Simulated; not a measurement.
# CuF2: parallel and opposed starts

Aim: find out whether CuF2 carries moments, and which collinear order costs least.

Program: an electronic-structure code. Level of theory: LDA with U = 6 eV on Cu d; plane-wave spin-polarised DFT, collinear, default PAW files, self-consistent single point. Results are calculated unless marked as measured.

**1. Starting point**

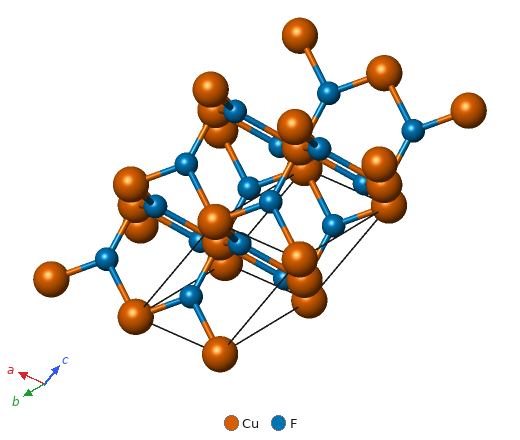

Start, viewed from a free direction; copper orange, fluorine blue. 2×1×2 cells are drawn. Bonds to atoms that aren't drawn are left out. Some periodic images of atoms are drawn too.

Structure file:

```cif
data_structure
_symmetry_space_group_name_H-M 'P2_1/c'
_symmetry_Int_Tables_number 14
_cell_length_a 3.3200
_cell_length_b 4.5400
_cell_length_c 5.3433
_cell_angle_alpha 90.000
_cell_angle_beta 121.437
_cell_angle_gamma 90.000
_cell_volume 68.72
loop_
_atom_site_label
_atom_site_type_symbol
_atom_site_symmetry_multiplicity
_atom_site_Wyckoff_symbol
_atom_site_fract_x
_atom_site_fract_y
_atom_site_fract_z
_atom_site_occupancy
Cu1 Cu 2 a 0.00000 0.00000 0.00000 1
F1 F 4 e 0.25600 0.30000 0.30000 1
```

**2. Start 1: ferro ++**

The first start has every moment pointing the same way.

Contents of input.yaml:

```yaml
crystal:
  lattice:
    - [3.32, 0.0, 0.0]
    - [0.0, 4.54, 0.0]
    - [-2.7868682953, 0.0, 4.5589330534]
  atoms:
    - { symbol: Cu, position: [0.0, 0.0, 0.0], spin: 1.0 }
    - { symbol: Cu, position: [0.0, 0.5, 0.5], spin: 1.0 }
    - { symbol: F, position: [0.256, 0.3, 0.3] }
    - { symbol: F, position: [0.744, 0.8, 0.2] }
    - { symbol: F, position: [0.744, 0.7, 0.7] }
    - { symbol: F, position: [0.256, 0.2, 0.8] }
magnetization:
  spin_polarized: true
kpoints:
  mp_grid: { grid: [10, 6, 6] }
hamiltonian:
  xc: lda
  hubbard:
    sites: [{ species: Cu, l: d, u_eff: 6.0 }]
    projectors: ortho-atomic
scf:
  occupations: { method: fermi_dirac, width: 0.05 }
checkpoint:
  write: ground.run
  compress: false
  write_wavefunctions: false
  write_every: 100000
```

Started as:

```
dft run input.yaml --threads 4 --pin off --max-ram 8192MiB --backend cpu --events-out ev --progress --plain --runs-dir out
```

Numbers of over 12 decimals in the logs are rounded to 6 here.

Output:

```text
Engine: dft, x86_64-unknown-linux-gnu
Pseudopotentials: kind: paw
Pseudopotential: Cu, paw, valence charge 19, recommended cutoff 420 eV (normal), Cu.paw
Pseudopotential: F, paw, valence charge 7, recommended cutoff 420 eV (normal), F.paw
Functional definition: SPW92
  exchange = slater_x
  correlation = pw_c
Crystal: 6 atoms, lattice volume = 68.716 Å³
Basis set: ecut = 420 eV, 1353 PW (Γ)
Bands: 41, of which v1, the nominal top of the filled ones, is band 33 counted from 1 (32 counted from 0)
Symmetry: 4 space group operations
Space group: P21/c (ITA 14), of the structure as read, at distance tolerance 4.1e-5 Å
Magnetic group: BNS 14.75 (UNI 82), of the structure as read, at distance tolerance 4.1e-5 Å
k-points: 128 of 360
Non-local potential: Cu, projectors of the file, l = 0: 3, l = 1: 2, l = 2: 3, l = 3: 1
Non-local potential: F, projectors of the file, l = 0: 2, l = 1: 2, l = 2: 1
PAW form: soft (Blöchl's): semilocal exchange-correlation on the pseudo side does not see the compensation charge
PAW frozen core: Cu, regenerated for the run's functional, and the local potential with it (the file was generated under x = pbe(κ = 0.804, μ = 0.219515), c = pbe(β = 0.066725))
PAW frozen core: F, regenerated for the run's functional, and the local potential with it (the file was generated under x = pbe(κ = 0.804, μ = 0.219515), c = pbe(β = 0.066725))
PAW one-centre angular grid: Cu, 590 points (default); XC on 64 Gauss nodes
PAW one-centre angular grid: F, 110 points (default); XC on 64 Gauss nodes
Initial density: superposition of atomic densities (chi_scale 0.1, normalization cell, long waves kept (reshape's long-wave potential 0.01 eV rms))
Starting moments: Σ|m| = 2 μB on 2 of 6 sites
Initial wavefunctions: pseudopotential atomic-orbital guess
Functional: x = slater, c = lda
SCF iter   1: F=—  HF=-16290.449029 eV  |F-HF|=—  |Δ(HF+E_count)|=         —  Δρ=2.12e-1 (↑8.94e-2 ↓2.12e-1)  dr2=4.20e1  dr2_m=4.13e0  M=0.358 μB ∫|m|=0.378 μB  β_m=0.30  ethr=3.10e-3  ⟨swp⟩=5.8  Hψ=39153  notcnv=0  defer=16
preconditioner: auto → Kerker (q_TF=auto, 2.710 Å⁻¹)  [metal: Δε(μ)=0.007 eV  Ē_g=17.131 eV  σ=0.050 eV  W_gap=0.03  n_scr=22 (ndim 8)  ℏωp=31.7 eV  f_vac=0.126  D(μ)=7.81/eV (n_scr^D=108)]
spin=Collinear: Kerker preconditioning applied to the charge; magnetization (m = ρ↑ − ρ↓) channel mixes plain (no charge-response kernel on spin).
SCF iter   2: F=—  HF=-16281.476364 eV  |F-HF|=—  |Δ(HF+E_count)|=    8.97e0  Δρ=8.22e-2 (↑3.95e-2 ↓8.22e-2)  dr2=4.93e0  dr2_m=1.35e0  M=0.605 μB ∫|m|=0.626 μB  β_m=0.30  ethr=3.10e-3  ⟨swp⟩=3.0  Hψ=23477  notcnv=0  defer=683
SCF iter   3: F=—  HF=-16280.427841 eV  |F-HF|=—  |Δ(HF+E_count)|=    1.05e0  Δρ=3.29e-2 (↑3.14e-2 ↓3.29e-2)  dr2=6.30e-1  dr2_m=3.67e-1  M=0.835 μB ∫|m|=0.853 μB  β_m=0.30  ethr=3.10e-3  ⟨swp⟩=2.6  Hψ=18144  notcnv=0  defer=689
SCF iter   4: F=—  HF=-16280.688961 eV  |F-HF|=—  |Δ(HF+E_count)|=   2.61e-1  Δρ=1.56e-2 (↑1.56e-2 ↓1.35e-2)  dr2=1.23e-1  dr2_m=7.59e-2  M=1.140 μB ∫|m|=1.157 μB  β_m=1.00  ethr=9.55e-4  ⟨swp⟩=2.3  Hψ=22432  notcnv=0  defer=696
SCF iter   5: F=—  HF=-16281.124516 eV  |F-HF|=—  |Δ(HF+E_count)|=   4.36e-1  Δρ=3.06e-2 (↑1.05e-2 ↓3.06e-2)  dr2=3.44e-1  dr2_m=1.92e-1  M=1.560 μB ∫|m|=1.595 μB  β_m=1.00  ethr=1.86e-4  ⟨swp⟩=2.9  Hψ=20090  notcnv=0  defer=696
SCF iter   6: F=—  HF=-16281.357308 eV  |F-HF|=—  |Δ(HF+E_count)|=   2.33e-1  Δρ=2.61e-2 (↑9.23e-3 ↓2.61e-2)  dr2=3.28e-1  dr2_m=1.05e-1  M=1.885 μB ∫|m|=1.933 μB  β_m=1.00  ethr=1.86e-4  ⟨swp⟩=2.0  Hψ=13763  notcnv=0  defer=694
SCF iter   7: F=—  HF=-16281.562642 eV  |F-HF|=—  |Δ(HF+E_count)|=   2.05e-1  Δρ=1.03e-2 (↑5.01e-3 ↓1.03e-2)  dr2=5.56e-2  dr2_m=9.40e-3  M=1.986 μB ∫|m|=2.045 μB  β_m=1.00  ethr=1.86e-4  ⟨swp⟩=2.3  Hψ=16468  notcnv=0  defer=694
SCF iter   8: F=—  HF=-16281.775583 eV  |F-HF|=—  |Δ(HF+E_count)|=   2.13e-1  Δρ=8.03e-3 (↑2.05e-3 ↓8.03e-3)  dr2=4.59e-2  dr2_m=6.24e-3  M=2.000 μB ∫|m|=2.070 μB  β_m=0.30  ethr=8.42e-5  ⟨swp⟩=2.3  Hψ=17150  notcnv=0  defer=695
Mixer restart at iter 8: flushing history
spin-set hold released at iteration 8 (site moments contracting): the magnetisation degrees of freedom join the quasi-Newton model from the next iteration; the mixer history was flushed
SCF iter   9: F=—  HF=-16281.936879 eV  |F-HF|=—  |Δ(HF+E_count)|=   1.61e-1  Δρ=1.08e-2 (↑1.46e-3 ↓1.08e-2)  dr2=7.03e-2  dr2_m=1.52e-2  M=2.000 μB ∫|m|=2.078 μB  β_m=0.48  ethr=6.96e-5  ⟨swp⟩=1.5  Hψ=10039  notcnv=0  defer=695
[...]
SCF iter  11: F=—  HF=-16282.168988 eV  |F-HF|=—  |Δ(HF+E_count)|=   5.43e-3  Δρ=3.32e-3 (↑1.47e-3 ↓3.32e-3)  dr2=1.37e-2  dr2_m=1.61e-3  M=2.000 μB ∫|m|=2.087 μB  β_m=0.58  ethr=1.69e-5  ⟨swp⟩=2.1  Hψ=22290  notcnv=0  defer=729
SCF iter  12: F=—  HF=-16282.168037 eV  |F-HF|=—  |Δ(HF+E_count)|=   9.50e-4  Δρ=1.32e-3 (↑6.78e-4 ↓1.32e-3)  dr2=2.96e-3  dr2_m=2.40e-4  M=2.000 μB ∫|m|=2.084 μB  β_m=0.76  ethr=1.69e-5  ⟨swp⟩=2.4  Hψ=13228  notcnv=0  defer=729
SCF iter  13: F=—  HF=-16282.167745 eV  |F-HF|=—  |Δ(HF+E_count)|=   2.92e-4  Δρ=3.46e-4 (↑3.44e-4 ↓3.46e-4)  dr2=2.75e-4  dr2_m=2.14e-6  M=2.000 μB ∫|m|=2.082 μB  β_m=0.85  ethr=4.48e-6  ⟨swp⟩=2.1  Hψ=14832  notcnv=0  defer=729
SCF iter  14: F=—  HF=-16282.167712 eV  |F-HF|=—  |Δ(HF+E_count)|=   3.35e-5  Δρ=1.60e-4 (↑1.21e-4 ↓1.60e-4)  dr2=2.91e-5  dr2_m=1.93e-6  M=2.000 μB ∫|m|=2.081 μB  β_m=0.85  ethr=4.17e-7  ⟨swp⟩=2.0  Hψ=16161  notcnv=0  defer=729
SCF iter  15: F=—  HF=-16282.167715 eV  |F-HF|=—  |Δ(HF+E_count)|=   3.64e-6  Δρ=7.12e-5 (↑3.64e-5 ↓7.12e-5)  dr2=7.70e-6  dr2_m=4.29e-7  M=2.000 μB ∫|m|=2.082 μB  β_m=0.92  ethr=4.41e-8  ⟨swp⟩=2.1  Hψ=16640  notcnv=0  defer=729
SCF iter  16: F=—  HF=-16282.167721 eV  |F-HF|=—  |Δ(HF+E_count)|=   5.20e-6  Δρ=2.96e-5 (↑9.86e-6 ↓2.96e-5)  dr2=6.10e-7  dr2_m=1.08e-7  M=2.000 μB ∫|m|=2.082 μB  β_m=0.96  ethr=1.17e-8  ⟨swp⟩=2.4  Hψ=15700  notcnv=0  defer=729
SCF iter  17: F=—  HF=-16282.167722 eV  |F-HF|=—  |Δ(HF+E_count)|=   1.47e-6  Δρ=1.33e-5 (↑5.58e-6 ↓1.33e-5)  dr2=1.52e-7  dr2_m=1.83e-8  M=2.000 μB ∫|m|=2.082 μB  β_m=0.98  ethr=9.24e-10  ⟨swp⟩=2.0  Hψ=16700  notcnv=0  defer=729
SCF iter  18: F=-16282.167722 eV  HF=-16282.167722 eV  |F-HF|=1.86e-8  |Δ(HF+E_count)|=   3.25e-7  Δρ=6.20e-6 (↑2.63e-6 ↓6.20e-6)  dr2=3.12e-8  dr2_m=3.81e-9  M=2.000 μB ∫|m|=2.082 μB  ethr=1.52e-10  ⟨swp⟩=3.0  Hψ=24179  notcnv=0
SCF 1 converged in 18 iterations: F = -16282.167722 eV  dr2 = 3.12e-8
  greatest PAW one-centre occupation: 1.000 electrons in one spin orbital (limit 2), on the Cu atom at site 1 (counted from 0), in its partial waves of l = 0
Symmetry: 2 space group operations
k-points: 184 of 360
Initial density: read from a saved state, or passed on in memory by an earlier SCF of this step, an earlier step, the calling program or the single point that the run made first
Starting moments: Σ|m| = 2 μB on 2 of 6 sites; this step starts from the density that it was given
Initial wavefunctions: those read from a saved state, or passed on in memory by an earlier step or the calling program
iter 1 solved again at ethr=4.74e-11 eV; its pass at ethr=1.52e-6 eV (dr2=3.13e-8 eV) is discarded
SCF iter   1: F=—  HF=-16282.167722 eV  |F-HF|=—  |Δ(HF+E_count)|=         —  Δρ=6.21e-6 (↑2.62e-6 ↓6.21e-6)  dr2=3.13e-8  dr2_m=3.83e-9  M=2.000 μB ∫|m|=2.082 μB  ethr=4.74e-11  ⟨swp⟩=1.0  Hψ=68305  notcnv=0
preconditioner: auto → Resta (q_TF=auto, 2.710 Å⁻¹)  ε∞=4.7  [insulator: Δε(μ)=1.684 eV  Ē_g=16.440 eV  σ=0.050 eV  W_gap=1.00  n_scr=22 (ndim 8)  ℏωp=31.7 eV  f_vac=0.165  D(μ)=0.00/eV (n_scr^D=0)  ε∞_Penn≈4.7]
spin=Collinear: Resta preconditioning applied to the charge; magnetization (m = ρ↑ − ρ↓) channel mixes plain (no charge-response kernel on spin).
an SCF along what the orbitals of the run's state read of its open shells (or to have them read: on a GPU, or by another smearing), with 2 of the crystal's symmetry operations given up (184 k-points in place of 128), reached no lower state that the run goes on to. This is no proof of a minimum
SCF converged after 18 iterations
Magnetization: 2.0000 μB (34.0000 up, 32.0000 down)
Absolute magnetization: 2.0487 μB (∫|ρ↑−ρ↓|, with the PAW one-centre terms)
Spin contamination: 0.0010 ħ² per cell (⟨S²⟩ above its minimum at these occupations)
Per-site moments (μB) at R_I (Å): [(0.769834, 0.786599), (0.769834, 0.786599), (0.101983, 0.786599), (0.101983, 0.786599), (0.101983, 0.786599), (0.101983, 0.786599)]
Free energy (F): -16282.167722 eV
Harris-Foulkes:  -16282.167722 eV  (|F-HF|=1.86e-8)
Internal energy: -16282.167722 eV  (E = F + TS)
E sigma→0 (E₀):  -16282.167722 eV
Fermi energy:    5.326292 eV
--- Per-component energies (eV) ---
  E_band       = -1270.010908
  E_kinetic    = 1406.592261
  E_local      = -12611.796554  (includes V_loc(G=0)·N_el)
  E_nonlocal   = 1088.601974
  E_hartree    = 5340.210083
  E_xc         = -483.722195
  E_vxc        = -626.521163  (∫ρ·V_xc dr)
  E_hubbard    = 1.391398  (on-site DFT+U / exact-exchange correction)
  E_vhub       = -52.493760  (the Hubbard potential's part of the band-sum identity)
  E_paw        = -3927.962020  (= ΣΔE_a)
  E_vpaw       = -1154.825121  (= ΣTr[D̂ρ^β])
  E_aug_tail   = 0.008555  (compensation charges beyond the density's cutoff)
  E_ewald      = -7096.843550
  E_core_change = 1.352327  (= ΣΔE_core)
  E_smearing   = -0.000000  (= −TS)
  E_closure    = 0.000000  (closes the sum)
  Σ components = -16282.167722   (vs F -16282.167722, Δ=0.00e0)
Occupation matrices written to <dir>
```

Wall time 31 s (4 threads of Intel Xeon Platinum 8375C at 2.90GHz (Ice Lake), shared host); peak memory 1.9 GiB; 1.8 min of CPU time.

The column dr2 measures how far the density is from self-consistency, as an energy; F and HF (Harris–Foulkes) agree once it is small.

Site moment by atom:

| atom | site moment (μB) |
| --- | --- |
| Cu1 | 0.770 |
| Cu2 | 0.770 |
| F3 | 0.102 |
| F4 | 0.102 |
| F5 | 0.102 |
| F6 | 0.102 |

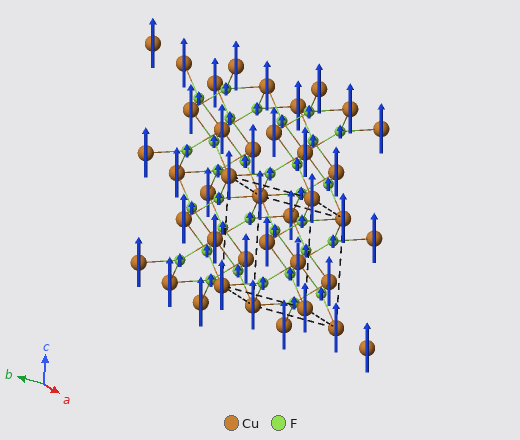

Site moment as arrows, the longest 0.770 μB. Up and down stand for the sign. Arrows give size and sign along the axis of quantisation, drawn up and down the page. Each arrow also spans its atom, so small moments look longer than they are. Bonds to atoms that aren't drawn are left out. 2×2×2 cells are drawn. Some periodic images of atoms are drawn too.

The run ends ferromagnetic, with moments up to 0.770 μB.

**3. Start 2: antiferro q=(1/2,0,1/2) +−+−**

Wavevectors q are in fractions of the reciprocal vectors of the first cell as typed.

Opposed moments come next.

The shells start from the occupation matrices of the lowest run so far, in the hope that the orders share one orbital state.

The cell is doubled to 12 atoms to hold this order.

Contents of input.yaml:

```yaml
crystal:
  lattice:
    - [6.64, 0.0, 0.0]
    - [0.0, 4.54, 0.0]
    - [0.5331317047, 0.0, 4.5589330534]
  atoms:
    - { symbol: Cu, position: [0.0, 0.0, 0.0], spin: 1.0 }
    - { symbol: Cu, position: [0.5, 0.0, 0.0], spin: -1.0 }
    - { symbol: Cu, position: [0.75, 0.5, 0.5], spin: 1.0 }
    - { symbol: Cu, position: [0.25, 0.5, 0.5], spin: -1.0 }
    - { symbol: F, position: [0.978, 0.3, 0.3] }
    - { symbol: F, position: [0.478, 0.3, 0.3] }
    - { symbol: F, position: [0.272, 0.8, 0.2] }
    - { symbol: F, position: [0.772, 0.8, 0.2] }
    - { symbol: F, position: [0.022, 0.7, 0.7] }
    - { symbol: F, position: [0.522, 0.7, 0.7] }
    - { symbol: F, position: [0.728, 0.2, 0.8] }
    - { symbol: F, position: [0.228, 0.2, 0.8] }
magnetization:
  spin_polarized: true
kpoints:
  mp_grid: { grid: [4, 6, 6] }
hamiltonian:
  xc: lda
  hubbard:
    occupation_matrices:
      a0_more:
        matrix:
          - [0.9967, -0.0002, 0.0008, -0.0001, 0.0005]
          - [-0.0002, 0.9946, 0.0004, -0.0005, -0.0024]
          - [0.0008, 0.0004, 0.9944, -0.0014, 0.0006]
          - [-0.0001, -0.0005, -0.0014, 0.9968, 0.0]
          - [0.0005, -0.0024, 0.0006, 0.0, 0.9946]
      a0_less:
        matrix:
          - [0.9607, 0.0572, 0.1207, 0.0626, 0.0631]
          - [0.0572, 0.903, -0.1888, -0.0987, -0.1027]
          - [0.1207, -0.1888, 0.5976, -0.2065, -0.2064]
          - [0.0626, -0.0987, -0.2065, 0.8902, -0.1074]
          - [0.0631, -0.1027, -0.2064, -0.1074, 0.884]
      a1_more:
        matrix:
          - [0.9967, -0.0002, -0.0008, -0.0001, -0.0005]
          - [-0.0002, 0.9946, -0.0004, -0.0005, 0.0024]
          - [-0.0008, -0.0004, 0.9944, 0.0014, 0.0006]
          - [-0.0001, -0.0005, 0.0014, 0.9968, 0.0]
          - [-0.0005, 0.0024, 0.0006, 0.0, 0.9946]
      a1_less:
        matrix:
          - [0.9607, 0.0572, -0.1207, 0.0626, -0.0631]
          - [0.0572, 0.903, 0.1888, -0.0987, 0.1027]
          - [-0.1207, 0.1888, 0.5976, 0.2065, -0.2064]
          - [0.0626, -0.0987, 0.2065, 0.8902, 0.1074]
          - [-0.0631, 0.1027, -0.2064, 0.1074, 0.884]
    sites:
      - { site: 0, l: d, u_eff: 6.0, starting_ns: [{ spin: up, occupation_matrix: a0_more }, { spin: down, occupation_matrix: a0_less }] }
      - { site: 1, l: d, u_eff: 6.0, starting_ns: [{ spin: up, occupation_matrix: a0_less }, { spin: down, occupation_matrix: a0_more }] }
      - { site: 2, l: d, u_eff: 6.0, starting_ns: [{ spin: up, occupation_matrix: a1_more }, { spin: down, occupation_matrix: a1_less }] }
      - { site: 3, l: d, u_eff: 6.0, starting_ns: [{ spin: up, occupation_matrix: a1_less }, { spin: down, occupation_matrix: a1_more }] }
    projectors: ortho-atomic
scf:
  occupations: { method: fermi_dirac, width: 0.05 }
  lower_state_search: "off"
checkpoint:
  write: ground.run
  compress: false
  write_wavefunctions: false
  write_every: 100000
```

Output:

```text
[...]
Crystal: 12 atoms, lattice volume = 137.432 Å³
Basis set: ecut = 420 eV, 2683 PW (Γ)
Bands: 82, of which v1, the nominal top of the filled ones, is band 66 counted from 1 (65 counted from 0)
Symmetry: 2 space group operations
[...]
k-points: 56 of 144 (time reversal used)
[...]
Starting moments: Σ|m| = 4 μB on 4 of 12 sites
Starting magnetic order: antiferromagnet; a translation exchanges its spin sublattices: spin-degenerate at every k-point
[...]
the translation (0.5, 0, 0) carries every atom to within crystal.symmetry.tolerance of an atom of its element with the starting moment reversed, but both spin channels are solved: the dense FFT box has an odd point count along it
SCF iter   1: F=—  HF=-32576.066335 eV  |F-HF|=—  |Δ(HF+E_count)|=         —  Δρ=1.45e-1 (↑1.45e-1 ↓1.45e-1)  dr2=6.84e1  dr2_m=5.79e0  M=-0.000 μB ∫|m|=1.839 μB  β_m=0.30  ethr=3.10e-3  ⟨swp⟩=5.5  Hψ=32734  notcnv=0  defer=132
[...]
SCF iter  16: F=-32564.394007 eV  HF=-32564.394007 eV  |F-HF|=7.36e-9  |Δ(HF+E_count)|=   8.14e-8  Δρ=2.78e-6 (↑2.78e-6 ↓2.54e-6)  dr2=1.83e-8  dr2_m=1.42e-9  M=-0.000 μB ∫|m|=3.892 μB  ethr=7.58e-11  ⟨swp⟩=2.0  Hψ=17187  notcnv=0
SCF 1 converged in 16 iterations: F = -32564.394007 eV  dr2 = 1.83e-8
[...]
SCF converged after 16 iterations
Magnetization: -0.0000 μB (66.0000 up, 66.0000 down)
Absolute magnetization: 3.8356 μB (∫|ρ↑−ρ↓|, with the PAW one-centre terms)
[...]
Per-site moments (μB) at R_I (Å): [(0.755027, 0.786599), (-0.755033, 0.786599), (0.755027, 0.786599), (-0.755033, 0.786599), (0.097399, 0.786599), (-0.097396, 0.786599), (-0.097396, 0.786599), (0.097399, 0.786599), (-0.00178585, 0.786599), (0.00178887, 0.786599), (-0.00178585, 0.786599), (0.00178887, 0.786599)]
Free energy (F): -32564.394007 eV
[...]
Internal energy: -32564.394007 eV  (E = F + TS)
E sigma→0 (E₀):  -32564.394007 eV
Fermi energy:    5.298753 eV
[...]
--- Specified on-site occupations, and those of the state reported ---
  electrons in the specified blocks: 36.8504 specified, 36.8694 found
  site 0 (l=d) ↓: largest change of an orbital's occupation 0.0128; electrons 4.2355 specified, 4.2438 found; spectral distance 0.0057
[...]
site 1 (l=d) ↑: largest change of an orbital's occupation 0.0128; electrons 4.2355 specified, 4.2438 found; spectral distance 0.0057
[...]
Occupation matrices written to <dir>
```

It took 48 s on 4 threads; peak memory 1.3 GiB; 3.1 min of CPU time.

Site moment by atom:

| atom | site moment (μB) |
| --- | --- |
| Cu1 | 0.755 |
| Cu2 | -0.755 |
| Cu3 | 0.755 |
| Cu4 | -0.755 |
| F5 | 0.097 |
| F6 | -0.097 |
| F7 | -0.097 |
| F8 | 0.097 |
| F9 | -0.002 |
| F10 | 0.002 |
| F11 | -0.002 |
| F12 | 0.002 |

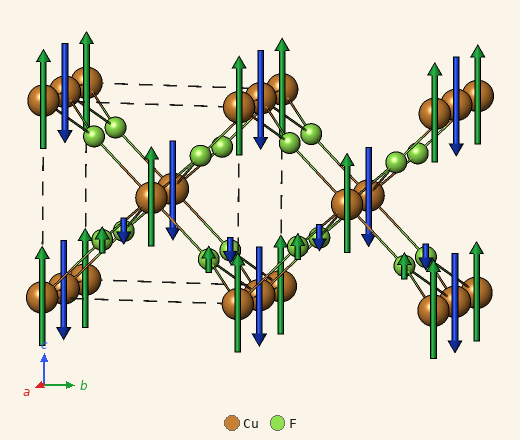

Site moment as arrows, the longest 0.755 μB. Up and down stand for the sign. Arrows give size and sign along the axis of quantisation, drawn up and down the page. Each arrow also spans its atom, so small moments look longer than they are. The two directions have two colours. Bonds to atoms that aren't drawn are left out. 1×2×1 cells are drawn. Some periodic images of atoms are drawn too.

The run ends antiferromagnetic, with moments up to 0.755 μB, 4.88 meV an atom below the first run in free energy.

[end of part 1 of 2]

[Logs and program files are shortened in this print: banners, set-up blocks, solver, clock and traceback lines can be left out without a mark of their own.]

[Logs are printed without paths, hosts, clocks, repeated set-up lines and the standing remarks that a program may print on its own settings, such as how far it seeks lower states.]

[Hosts, paths, dates, database ids (printed as entryN), source tags and the programs' standing remarks are cut or masked in the printed files.]

[Where a cell is said to come from a database of computed structures, the database is the Materials Project.]
